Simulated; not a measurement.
# The cluster Li6H6− (doublet): single points with varied inputs

How do the results and run time of the cluster Li6H6− (doublet) respond when the settings are drawn wide?

The runs use an electronic-structure code, Gaussian basis; the settings change from run to run.

1 further run of the same task is left out (set aside as unsound or not needed). Runs told in other sessions of the task aren't counted.

### Step 1. The geometry

The structure was relaxed beforehand with r2SCAN-D4 in a triple-zeta def2 set.

12 atoms, charge -1, spin multiplicity 2.

Atoms are counted from 1 here; the program's logs count them from 0.

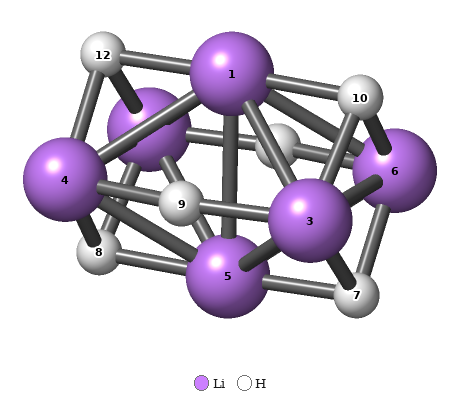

The geometry (lithium purple, hydrogen white); atoms are numbered from 1 in the order of the file.

Geometry (Å):

```xyz
12

Li   -0.1067    0.8246    1.1109
Li    2.0875   -0.3942    0.4923
Li   -2.0843    0.3919   -0.4935
Li    1.2986    1.4589   -0.9625
Li    0.1072   -0.8272   -1.1109
Li   -1.3001   -1.4636    0.9608
H    -1.6715   -1.3668   -0.8398
H     1.8798   -0.2462   -1.3311
H    -0.4522    1.0661   -0.8339
H    -1.8787    0.2481    1.3329
H     0.4505   -1.0604    0.8334
H     1.6698    1.3688    0.8412
```

### Step 2. BLYP/pcseg-2

This run has a grid of angular degree 47, D3(BJ) with three-body dispersion.

The input, in.yaml:

```yaml
crystal:
  periodic: [false, false, false]
  atoms:
    - {symbol: Li, position_ang: [-0.106694, 0.824572, 1.110909]}
    - {symbol: Li, position_ang: [2.087543, -0.394216, 0.492343]}
    - {symbol: Li, position_ang: [-2.084305, 0.391912, -0.493546]}
    - {symbol: Li, position_ang: [1.298585, 1.458858, -0.962452]}
    - {symbol: Li, position_ang: [0.107220, -0.827205, -1.110871]}
    - {symbol: Li, position_ang: [-1.300055, -1.463593, 0.960834]}
    - {symbol: H, position_ang: [-1.671476, -1.366776, -0.839752]}
    - {symbol: H, position_ang: [1.879823, -0.246220, -1.331111]}
    - {symbol: H, position_ang: [-0.452229, 1.066143, -0.833892]}
    - {symbol: H, position_ang: [-1.878670, 0.248086, 1.332901]}
    - {symbol: H, position_ang: [0.450459, -1.060353, 0.833398]}
    - {symbol: H, position_ang: [1.669800, 1.368782, 0.841238]}
basis:
  gaussian: {orbitals: pcseg-2, final_grid: {core_spheres: 20, valence_spheres: 16, degree: 47}}
total_charge: -1
magnetization: {spin_polarized: true, initial_magnetization: 1}
hamiltonian: {xc: {name: BLYP}, dispersion: d3bjatm}
scf: {omitted_lower_state_checks: [starts]}
output: {forces: true}
```

The run is started by

```console
> dft run in.yaml --threads 4 --pin off --events-out ev --progress --plain --max-ram 3916MiB
```

The log of the run, shortened:

```text
Functional definition: BLYP
  name "BLYP"
  cite "Becke, Phys. Rev. A 38, 3098 (1988) doi:10.1103/PhysRevA.38.3098"
  cite "Lee, Yang & Parr, Phys. Rev. B 37, 785 (1988) doi:10.1103/PhysRevB.37.785"
[...]
1128 factors; their error is unknown
[...]
mean field -1327.43376980 eV, -48.7822912734 hartree, gradient 2.4e-5 eV, S^2 0.750382; 0 other end points of the search recorded, 0 dependent functions left out
[...]
reference -1327.43409089 eV, -48.7823030731 hartree; 13, 12 occupied and 161, 162 virtual orbitals, 1128 factors
Total energy: -1328.33053701 eV, -48.8152468604 hartree
Atom 0 at    -0.106694     0.824572     1.110909 Å, force     0.013626    -0.092303    -0.124576 eV/Å
Atom 1 at     2.087543    -0.394216     0.492343 Å, force    -0.119779     0.034799    -0.028355 eV/Å
Atom 2 at    -2.084305     0.391912    -0.493546 Å, force     0.114863    -0.026550     0.040271 eV/Å
Atom 3 at     1.298585     1.458858    -0.962452 Å, force    -0.067147    -0.082264     0.066753 eV/Å
Atom 4 at     0.107220    -0.827205    -1.110871 Å, force    -0.012401     0.095534     0.129388 eV/Å
Atom 5 at    -1.300055    -1.463593     0.960834 Å, force     0.069233     0.093862    -0.053631 eV/Å
Atom 6 at    -1.671476    -1.366776    -0.839752 Å, force     0.012870    -0.013590    -0.023703 eV/Å
Atom 7 at     1.879823    -0.246220    -1.331111 Å, force    -0.007968    -0.020478    -0.021560 eV/Å
Atom 8 at    -0.452229     1.066143    -0.833892 Å, force    -0.014439     0.034821    -0.035407 eV/Å
Atom 9 at    -1.878670     0.248086     1.332901 Å, force     0.003470     0.011898     0.011759 eV/Å
Atom 10 at     0.450459    -1.060353     0.833398 Å, force     0.015038    -0.043114     0.025820 eV/Å
Atom 11 at     1.669800     1.368782     0.841238 Å, force    -0.007367     0.007385     0.013241 eV/Å
Dipole moment:    -0.006667     0.016055    -0.017739 e Å
Checks for a lower state left out: starts
```

It took 15 s on 4 threads of Arm Neoverse V1, shared host.

Largest force 0.161 eV/Å, ⟨S²⟩ 0.750.

### Step 3. BLYP/def2-SVP

This run has atoms shaken by 0.03 Å, D3(BJ) dispersion.

The input, in.yaml:

```yaml
crystal:
  periodic: [false, false, false]
  atoms:
    - {symbol: Li, position_ang: [-0.151037, 0.790483, 1.130138]}
    - {symbol: Li, position_ang: [2.086654, -0.369173, 0.509076]}
    - {symbol: Li, position_ang: [-2.025281, 0.424089, -0.559199]}
    - {symbol: Li, position_ang: [1.307886, 1.459108, -1.021387]}
    - {symbol: Li, position_ang: [0.107831, -0.831549, -1.098162]}
    - {symbol: Li, position_ang: [-1.278821, -1.448348, 0.996280]}
    - {symbol: H, position_ang: [-1.698090, -1.335417, -0.795329]}
    - {symbol: H, position_ang: [1.949170, -0.252333, -1.343151]}
    - {symbol: H, position_ang: [-0.472697, 1.096112, -0.861931]}
    - {symbol: H, position_ang: [-1.895025, 0.202006, 1.355523]}
    - {symbol: H, position_ang: [0.410271, -1.032426, 0.781312]}
    - {symbol: H, position_ang: [1.670999, 1.370133, 0.852971]}
basis:
  gaussian: {orbitals: def2-SVP}
total_charge: -1
magnetization: {spin_polarized: true, initial_magnetization: 1}
hamiltonian: {xc: {name: BLYP}, dispersion: d3bj}
scf: {omitted_lower_state_checks: [starts]}
output: {forces: true}
```

Same command.

The log of the run, shortened:

```text
Functional definition: BLYP
  name "BLYP"
  cite "Becke, Phys. Rev. A 38, 3098 (1988) doi:10.1103/PhysRevA.38.3098"
  cite "Lee, Yang & Parr, Phys. Rev. B 37, 785 (1988) doi:10.1103/PhysRevB.37.785"
[...]
1164 factors; their error is unknown
[...]
mean field -1326.03631409 eV, -48.7309357233 hartree, gradient 1.4e-6 eV, S^2 0.750248; 0 other end points of the search recorded, 0 dependent functions left out
[...]
reference -1326.03660819 eV, -48.7309465309 hartree; 13, 12 occupied and 71, 72 virtual orbitals, 1164 factors
Total energy: -1326.93325575 eV, -48.7638977211 hartree
Atom 0 at    -0.151037     0.790483     1.130138 Å, force     0.200943     0.109892    -0.096399 eV/Å
Atom 1 at     2.086654    -0.369173     0.509076 Å, force    -0.132757     0.030439    -0.091273 eV/Å
Atom 2 at    -2.025281     0.424089    -0.559199 Å, force    -0.174362    -0.183901     0.271670 eV/Å
Atom 3 at     1.307886     1.459108    -1.021387 Å, force    -0.055167    -0.109878     0.246704 eV/Å
Atom 4 at     0.107831    -0.831549    -1.098162 Å, force     0.053021     0.003806     0.029679 eV/Å
Atom 5 at    -1.278821    -1.448348     0.996280 Å, force    -0.144558    -0.025650    -0.139495 eV/Å
Atom 6 at    -1.698090    -1.335417    -0.795329 Å, force     0.125529    -0.010933    -0.115062 eV/Å
Atom 7 at     1.949170    -0.252333    -1.343151 Å, force    -0.222984     0.021295     0.082250 eV/Å
Atom 8 at    -0.472697     1.096112    -0.861931 Å, force     0.202532     0.072437    -0.082239 eV/Å
Atom 9 at    -1.895025     0.202006     1.355523 Å, force     0.064859     0.174299    -0.112833 eV/Å
Atom 10 at     0.410271    -1.032426     0.781312 Å, force     0.219902    -0.047618     0.094485 eV/Å
Atom 11 at     1.670999     1.370133     0.852971 Å, force    -0.136959    -0.034188    -0.087488 eV/Å
Dipole moment:    -0.068384     0.070707    -0.071885 e Å
Checks for a lower state left out: starts
```

It took 2.8 s on 4 threads of Arm Neoverse V1, shared host.

Largest force 0.372 eV/Å, ⟨S²⟩ 0.750.

### Step 4. wPBEh/6-31G

This run has restricted open-shell orbitals, relativity set to none.

The input, in.yaml:

```yaml
crystal:
  periodic: [false, false, false]
  atoms:
    - {symbol: Li, position_ang: [-0.106694, 0.824572, 1.110909]}
    - {symbol: Li, position_ang: [2.087543, -0.394216, 0.492343]}
    - {symbol: Li, position_ang: [-2.084305, 0.391912, -0.493546]}
    - {symbol: Li, position_ang: [1.298585, 1.458858, -0.962452]}
    - {symbol: Li, position_ang: [0.107220, -0.827205, -1.110871]}
    - {symbol: Li, position_ang: [-1.300055, -1.463593, 0.960834]}
    - {symbol: H, position_ang: [-1.671476, -1.366776, -0.839752]}
    - {symbol: H, position_ang: [1.879823, -0.246220, -1.331111]}
    - {symbol: H, position_ang: [-0.452229, 1.066143, -0.833892]}
    - {symbol: H, position_ang: [-1.878670, 0.248086, 1.332901]}
    - {symbol: H, position_ang: [0.450459, -1.060353, 0.833398]}
    - {symbol: H, position_ang: [1.669800, 1.368782, 0.841238]}
basis:
  gaussian: {orbitals: 6-31G}
total_charge: -1
magnetization: {spin_polarized: false, initial_magnetization: 1}
hamiltonian: {xc: {name: wPBEh}, pseudopotentials: {relativity: none}}
scf: {omitted_lower_state_checks: [starts]}
```

Same command.

The log of the run, shortened:

```text
Functional definition: wPBEh
  name "wPBEh"
  cite "Heyd, Scuseria & Ernzerhof, J. Chem. Phys. 118, 8207 (2003) doi:10.1063/1.1564060"
  cite "Krukau, Vydrov, Izmaylov & Scuseria, J. Chem. Phys. 125, 224106 (2006) doi:10.1063/1.2404663"
  cite "Heyd & Scuseria, J. Chem. Phys. 120, 7274 (2004) doi:10.1063/1.1668634"
  cite "Ernzerhof & Perdew, J. Chem. Phys. 109, 3313 (1998) doi:10.1063/1.476928"
  cite "Perdew, Burke & Ernzerhof, Phys. Rev. Lett. 77, 3865 (1996) doi:10.1103/PhysRevLett.77.3865"
  parent pbe
[...]
948 factors; integrals over basis functions are off by at most 2.0e-5 eV
206 factors; integrals over basis functions are off by at most 3.3e-6 eV
[...]
mean field -1324.17508023 eV, -48.6625366404 hartree, gradient 8.0e-6 eV, S^2 0.750000; 0 other end points of the search recorded, 0 dependent functions left out
reference -1324.17512615 eV, -48.6625383280 hartree; 13, 12 occupied and 53, 54 virtual orbitals, 948 factors
Total energy: -1324.17512615 eV, -48.6625383280 hartree
Checks for a lower state left out: starts
```

Wall time 2.2 s (4 threads of Arm Neoverse V1, shared host).

### Step 5. The runs in one table

```tsv
level	charge	multiplicity	geometry	functions	energy (eV)	time
BLYP/pcseg-2	-1	2	relaxed	174	-1328.331	15 s
BLYP/def2-SVP	-1	2	shaken	84	-1326.933	2.8 s
wPBEh/6-31G	-1	2	relaxed	66	-1324.175	2.2 s
```

### Step 6. What came out

| quantity | value |
| --- | --- |
| runs | 3 |
| quickest | wPBEh/6-31G, 2.2 s |
| slowest | BLYP/pcseg-2, 15 s |
| spread of total energies, same state and geometry | 4.2 eV |

**Reading.** BLYP/pcseg-2 took 7 times as long as wPBEh/6-31G. The jobs differ in tasks and options as well as level. The totals spread over 4 eV; they can't be compared across methods or bases. At the r2SCAN-D4/def2-TZVPD geometry and in the same state, the sound runs without point charges leave forces up to 0.16 eV/Å (BLYP/pcseg-2), against 0.4 eV/Å where the atoms were moved.
